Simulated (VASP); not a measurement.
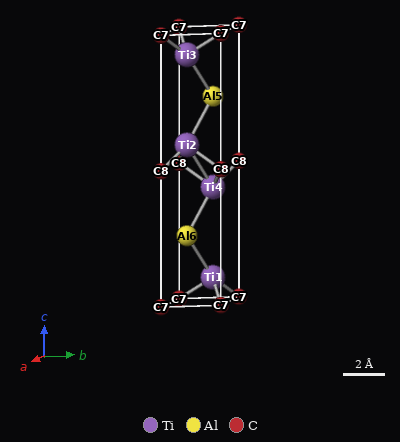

The input geometry (ball-and-stick view of the cell of the calculation, seen slightly off an axis; atoms are numbered from 1 in the order of the input).

# Run report: Ti$_{2}$AlC, core levels calculation (part 1 of 2)

System: Ti$_{2}$AlC (P6₃/mmc, 8 atoms in the cell).
Method: Kohn-Sham DFT of a periodic cell, PBEsol, VASP PAW PBE potentials, recommended, no spin polarisation (VASP 6.6.1).

The structure derives from a Materials Project entry.

OSZICAR:
```
N       E                     dE             d eps       ncg     rms          rms(c)
DAV:   1     0.661946639003E+03    0.66195E+03   -0.31428E+04  3108   0.195E+03
DAV:   2    -0.786104015593E+02   -0.74056E+03   -0.72556E+03  3113   0.590E+02
DAV:   3    -0.191582414671E+03   -0.11297E+03   -0.10984E+03  5053   0.188E+02
DAV:   4    -0.203697907333E+03   -0.12115E+02   -0.12038E+02  4584   0.592E+01
DAV:   5    -0.204514581620E+03   -0.81667E+00   -0.81566E+00  4795   0.133E+01    0.285E+01
RMM:   6    -0.205159459861E+03   -0.64488E+00   -0.13913E+02  4874   0.583E+01    0.169E+01
RMM:   7    -0.190274503642E+03    0.14885E+02   -0.23129E+01  4487   0.294E+01    0.978E+00
RMM:   8    -0.189911921881E+03    0.36258E+00   -0.62302E+00  4905   0.123E+01    0.654E+00
RMM:   9    -0.189494460369E+03    0.41746E+00   -0.23165E+00  5202   0.723E+00    0.340E+00
RMM:  10    -0.189588376294E+03   -0.93916E-01   -0.18793E+00  5086   0.554E+00    0.190E+00
RMM:  11    -0.189568347860E+03    0.20028E-01   -0.57981E-01  5167   0.415E+00    0.119E+00
RMM:  12    -0.189579241006E+03   -0.10893E-01   -0.36408E-01  5588   0.244E+00    0.800E-01
RMM:  13    -0.189594861342E+03   -0.15620E-01   -0.22660E-01  5530   0.186E+00    0.717E-01
RMM:  14    -0.189596736384E+03   -0.18750E-02   -0.76651E-02  5474   0.137E+00    0.412E-01
RMM:  15    -0.189598471588E+03   -0.17352E-02   -0.65030E-02  5622   0.109E+00    0.107E-01
RMM:  16    -0.189601055887E+03   -0.25843E-02   -0.30491E-02  5648   0.741E-01    0.122E-01
RMM:  17    -0.189602793243E+03   -0.17374E-02   -0.20019E-02  5817   0.580E-01    0.655E-02
RMM:  18    -0.189603967705E+03   -0.11745E-02   -0.13893E-02  5661   0.464E-01    0.471E-02
RMM:  19    -0.189604787594E+03   -0.81989E-03   -0.93256E-03  5795   0.381E-01    0.186E-02
RMM:  20    -0.189605370243E+03   -0.58265E-03   -0.65775E-03  5682   0.321E-01    0.138E-02
RMM:  21    -0.189605809943E+03   -0.43970E-03   -0.48962E-03  5515   0.271E-01    0.884E-03
RMM:  22    -0.189606134966E+03   -0.32502E-03   -0.36285E-03  5552   0.241E-01    0.699E-03
RMM:  23    -0.189606376297E+03   -0.24133E-03   -0.27270E-03  5222   0.207E-01    0.146E-02
RMM:  24    -0.189606566100E+03   -0.18980E-03   -0.21408E-03  5046   0.179E-01    0.154E-02
RMM:  25    -0.189606713164E+03   -0.14706E-03   -0.16465E-03  5110   0.161E-01    0.292E-02
RMM:  26    -0.189606821694E+03   -0.10853E-03   -0.12790E-03  5063   0.144E-01    0.210E-02
RMM:  27    -0.189606908177E+03   -0.86483E-04   -0.99833E-04  4919   0.125E-01    0.243E-02
RMM:  28    -0.189606977074E+03   -0.68897E-04   -0.80416E-04  4847   0.112E-01    0.234E-02
RMM:  29    -0.189607034227E+03   -0.57153E-04   -0.64176E-04  4646   0.999E-02    0.303E-02
RMM:  30    -0.189607075085E+03   -0.40858E-04   -0.51816E-04  5029   0.940E-02    0.204E-02
RMM:  31    -0.189607108366E+03   -0.33280E-04   -0.41024E-04  5172   0.854E-02    0.119E-02
RMM:  32    -0.189607137324E+03   -0.28959E-04   -0.33921E-04  4468   0.729E-02    0.122E-02
RMM:  33    -0.189607160462E+03   -0.23138E-04   -0.27248E-04  4483   0.653E-02    0.127E-02
RMM:  34    -0.189607180030E+03   -0.19568E-04   -0.23080E-04  4373   0.591E-02    0.127E-02
RMM:  35    -0.189607195609E+03   -0.15579E-04   -0.18577E-04  4429   0.540E-02    0.118E-02
RMM:  36    -0.189607209216E+03   -0.13607E-04   -0.15919E-04  4177   0.487E-02    0.138E-02
RMM:  37    -0.189607220035E+03   -0.10820E-04   -0.12929E-04  4132   0.443E-02    0.133E-02
RMM:  38    -0.189607229593E+03   -0.95571E-05   -0.11258E-04  4146   0.407E-02    0.133E-02
RMM:  39    -0.189607236975E+03   -0.73823E-05   -0.90042E-05  4365   0.382E-02    0.117E-02
RMM:  40    -0.189607243658E+03   -0.66836E-05   -0.80636E-05  4278   0.353E-02    0.983E-03
RMM:  41    -0.189607248861E+03   -0.52022E-05   -0.64060E-05  4230   0.322E-02    0.858E-03
RMM:  42    -0.189607253505E+03   -0.46441E-05   -0.56661E-05  4045   0.293E-02    0.802E-03
RMM:  43    -0.189607257276E+03   -0.37709E-05   -0.46218E-05  4060   0.272E-02    0.706E-03
RMM:  44    -0.189607260655E+03   -0.33790E-05   -0.40873E-05  3745   0.250E-02    0.661E-03
RMM:  45    -0.189607263394E+03   -0.27390E-05   -0.33589E-05  3637   0.228E-02    0.678E-03
RMM:  46    -0.189607265803E+03   -0.24091E-05   -0.29608E-05  3496   0.212E-02    0.679E-03
RMM:  47    -0.189607267792E+03   -0.19894E-05   -0.24959E-05  3764   0.199E-02    0.657E-03
RMM:  48    -0.189607269528E+03   -0.17358E-05   -0.21657E-05  3303   0.184E-02    0.655E-03
RMM:  49    -0.189607271015E+03   -0.14869E-05   -0.18547E-05  3303   0.173E-02    0.662E-03
RMM:  50    -0.189607272316E+03   -0.13015E-05   -0.16261E-05  3188   0.162E-02    0.677E-03
RMM:  51    -0.189607273405E+03   -0.10886E-05   -0.13903E-05  3500   0.159E-02    0.596E-03
RMM:  52    -0.189607274377E+03   -0.97248E-06   -0.12274E-05  3232   0.146E-02    0.620E-03
RMM:  53    -0.189607275163E+03   -0.78522E-06   -0.10473E-05  3220   0.138E-02    0.587E-03
RMM:  54    -0.189607275848E+03   -0.68570E-06   -0.93335E-06  2888   0.129E-02
   1 F= -.18960728E+03 E0= -.18960750E+03  d E =0.678148E-03
```

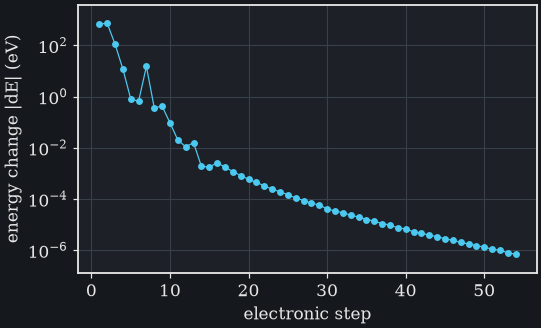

Convergence of the self-consistent field: energy change |dE| against the electronic step. It takes 54 electronic steps. The density is held fixed in the first few steps, and dE rises again when its update begins.

Parts of OUTCAR:
```
EDIFF = 1E-6
   ENCUT = 520
   GGA = PS
   ISIF = 2
   ISMEAR = 1
   LASPH = T
   LREAL = F
   NELECT = 62.5
   NELM = 80
   PREC = Accurate

 ion  position               nearest neighbor table
   1  0.333  0.667  0.084-   7 2.11   7 2.11   7 2.11   6 2.88   6 2.88   6 2.88   3 2.90   3 2.90
                             3 2.90
   2  0.667  0.333  0.584-   8 2.11   8 2.11   8 2.11   5 2.88   5 2.88   5 2.88   4 2.90   4 2.90
                             4 2.90
   3  0.667  0.333  0.916-   7 2.11   7 2.11   7 2.11   5 2.88   5 2.88   5 2.88   1 2.90   1 2.90
                             1 2.90
   4  0.333  0.667  0.416-   8 2.11   8 2.11   8 2.11   6 2.88   6 2.88   6 2.88   2 2.90   2 2.90
                             2 2.90
   5  0.333  0.667  0.750-   2 2.88   3 2.88   2 2.88   3 2.88   2 2.88   3 2.88
   6  0.667  0.333  0.250-   1 2.88   4 2.88   1 2.88   4 2.88   1 2.88   4 2.88
   7  0.000  0.000  0.000-   1 2.11   3 2.11   3 2.11   1 2.11   3 2.11   1 2.11
   8  0.000  0.000  0.500-   2 2.11   4 2.11   2 2.11   4 2.11   2 2.11   4 2.11

  LATTYP: Found a hexagonal cell.
 ALAT       =     3.0574483750
 C/A-ratio  =     4.4762751522

  Lattice vectors:

 A1 = (   3.0574483750,   0.0000000000,   0.0000000000)
 A2 = (  -1.5287241880,   2.6478279640,   0.0000000000)
 A3 = (   0.0000000000,   0.0000000000,  13.6859801900)

Analysis of symmetry for initial positions (statically):
=====================================================================
 Subroutine PRICEL returns:
 Original cell was already a primitive cell.

 Routine SETGRP: Setting up the symmetry group for a
 hexagonal supercell.

 Subroutine GETGRP returns: Found  6 space group operations
 (whereof  6 operations were pure point group operations)
 out of a pool of 24 trial point group operations.

The static configuration has the point symmetry C_3v.

Analysis of symmetry for dynamics (positions and initial velocities):
=====================================================================
 Subroutine PRICEL returns:
 Original cell was already a primitive cell.

 Routine SETGRP: Setting up the symmetry group for a
 hexagonal supercell.

 Subroutine GETGRP returns: Found  6 space group operations
 (whereof  6 operations were pure point group operations)
 out of a pool of 24 trial point group operations.

The dynamic configuration has the point symmetry C_3v.

 Subroutine INISYM returns: Found  6 space group operations
 (whereof  6 operations are pure point group operations),
 and found     1 'primitive' translations

----------------------------------------------------------------------------------------

                                     Primitive cell

  volume of cell :     110.7962

  direct lattice vectors                    reciprocal lattice vectors
     3.057448375  0.000000000  0.000000000     0.327070118  0.188834021  0.000000000
    -1.528724188  2.647827964  0.000000000     0.000000000  0.377668041  0.000000000
     0.000000000  0.000000000 13.685980190     0.000000000  0.000000000  0.073067474

  length of vectors
     3.057448375  3.057448376 13.685980190     0.377668041  0.377668041  0.073067474

  position of ions in fractional coordinates (direct lattice)
     0.333333330  0.666666670  0.084013110
     0.666666670  0.333333330  0.584013110
     0.666666670  0.333333330  0.915986890
     0.333333330  0.666666670  0.415986890
     0.333333330  0.666666670  0.750000000
     0.666666670  0.333333330  0.250000000
     0.000000000  0.000000000  0.000000000
     0.000000000  0.000000000  0.500000000

  ion indices of the primitive-cell ions
   primitive index   ion index
                 1           1
                 2           2
                 3           3
                 4           4
                 5           5
                 6           6
                 7           7
                 8           8

----------------------------------------------------------------------------------------

 KPOINTS: k-points

Automatic generation of k-mesh.
 Grid dimensions read from file:
 generate k-points for:   11   11    3

 Generating k-lattice:

  Cartesian coordinates                     Fractional coordinates (reciprocal lattice)
     0.029733647  0.017166729  0.000000000     0.090909091  0.000000000  0.000000000
     0.000000000  0.034333458  0.000000000     0.000000000  0.090909091  0.000000000
     0.000000000  0.000000000  0.024355825     0.000000000  0.000000000  0.333333333

  Length of vectors
     0.034333458  0.034333458  0.024355825

  Shift w.r.t. Gamma in fractional coordinates (k-lattice)
     0.000000000  0.000000000  0.000000000

 Subroutine IBZKPT returns following result:
 ===========================================

 Found     42 irreducible k-points:

 Following reciprocal coordinates:
            Coordinates               Weight
  0.000000  0.000000  0.000000      1.000000
  0.090909  0.000000  0.000000      6.000000
  0.181818 -0.000000  0.000000      6.000000
  0.272727  0.000000  0.000000      6.000000
  0.363636  0.000000  0.000000      6.000000
  0.454545  0.000000  0.000000      6.000000
  0.090909  0.090909  0.000000      6.000000
  0.181818  0.090909  0.000000     12.000000
  0.272727  0.090909  0.000000     12.000000
  0.363636  0.090909  0.000000     12.000000
  0.454545  0.090909  0.000000      6.000000
  0.181818  0.181818  0.000000      6.000000
  0.272727  0.181818  0.000000     12.000000
  0.363636  0.181818  0.000000     12.000000
  0.272727  0.272727  0.000000      6.000000
  0.363636  0.272727  0.000000      6.000000
  0.000000  0.000000  0.333333      2.000000
  0.090909  0.000000  0.333333      6.000000
  0.000000  0.090909  0.333333      6.000000
  0.181818 -0.000000  0.333333      6.000000
  0.000000  0.181818  0.333333      6.000000
  0.272727  0.000000  0.333333      6.000000
  0.000000  0.272727  0.333333      6.000000
  0.363636  0.000000  0.333333      6.000000
 [... further k-points ...]
   k-points           NKPTS =     42   k-points in BZ     NKDIM =     42   number of bands    NBANDS=     37
   number of dos      NEDOS =    301   number of ions     NIONS =      8
   total plane-waves  NPLWV =  62208
   dimension x,y,z NGX =    24 NGY =   24 NGZ =  108
   dimension x,y,z NGXF=    48 NGYF=   48 NGZF=  216
   ions per type =               1   3   2   2
   NGX,Y,Z   is equivalent  to a cutoff of  13.05, 13.05, 13.12 a.u.
   NGXF,Y,Z  is equivalent  to a cutoff of  26.10, 26.10, 26.24 a.u.
 SYSTEM =  unknown system
   PREC   = accura    normal or accurate (medium, high low for compatibility)
   ISTART =      0    job   : 0-new  1-cont  2-samecut
   ICHARG =      2    charge: 1-file 2-atom 10-const
   ISPIN  =      1    spin polarized calculation?
   LNONCOLLINEAR =      F non collinear calculations
   LSORBIT =      F    spin-orbit coupling
   LASPH  =      T    aspherical Exc in radial PAW
   ENCUT  =  520.0 eV  38.22 Ry    6.18 a.u.   5.68  5.68 25.45*2*pi/ulx,y,z
   NELM   =     80;   NELMIN=  2; NELMDL= -5     # of ELM steps
   EDIFF  = 0.1E-05   stopping-criterion for ELM
   LREAL  =      F    real-space projection
   EDIFFG = 0.1E-04   stopping-criterion for IOM
   NSW    =      0    number of steps for IOM
   IBRION =     -1    ionic relax: 0-MD 1-quasi-New 2-CG
   NFREE  =      0    steps in history (QN), initial steepest desc. (CG)
   ISIF   =      2    stress and relaxation
   ISYM   =      2    0-nonsym 1-usesym 2-fastsym
   POTIM  = 0.5000    time-step for ionic-motion
   TEBEG  =    0.0;   TEEND  =   0.0 temperature during run
   PSTRESS=    0.0 pullay stress
   NELECT =      62.5000    total number of electrons
   NUPDOWN=      -1.0000    fix difference up-down
   EMIN   =  10.00;   EMAX   =-10.00  energy-range for DOS
   EFERMI =   0.00;   METHOD = LEGACY
   ISMEAR =     1;   SIGMA  =   0.10  broadening in eV -4-tet -1-fermi 0-gaus
   EFERMI_NEDOS =   21; number of points for ismear=-14 and -15
   IALGO  =     68    algorithm
   IMIX   =      4    mixing-type and parameters
     AMIX     =   0.40;   BMIX     =  1.00
     AMIX_MAG =   1.60;   BMIX_MAG =  1.00
  volume/ion in A,a.u.               =      13.85        93.46
  Fermi-wavevector in a.u.,A,eV,Ry     =   1.352674  2.556184 24.894957  1.829728
  Thomas-Fermi vector in A             =   2.479993
   LORBIT       =      0    0 simple, 1 ext, 2 COOP (PROOUT), +10 PAW based schemes
   GGA     = PS    functional components
   LHFCALC =     F    Hartree Fock is set to
   AEXX    =    0.0000 exact exchange contribution
   IVDW    =     0    specifies the selected vdW correction
   LEPSILON=     F    determine dielectric tensor
   LRPA    =     F    only Hartree local field effects (RPA)
 non-spin polarized calculation
 RMM-DIIS sequential band-by-band and
 Methfessel and Paxton  Order N= 1 SIGMA  =   0.10
  energy-cutoff  :      520.00
  volume of cell :      110.80
 maximum number of plane-waves:      3000
 NGX is ok and might be reduce to    24
   NGX = 11   NGY = 11   NGZ = 51

 number of electron      62.4999989 magnetization

 Free energy of the ion-electron system (eV)
  ---------------------------------------------------
  ext. energy  EPLUGINS =         0.00000000
  ---------------------------------------------------
  free energy    TOTEN  =      -189.60727585 eV

  energy without entropy =     -189.60795400  energy(sigma->0) =     -189.60750190
```

Run time: the VASP run behind this (8 atoms in its input) needed 5.6 min of wall time on one MPI rank of Intel Xeon 6975P-C (Granite Rapids). Launch command: `mpirun -np 1 vasp_std > vasp.out`. The host was shared with other jobs.
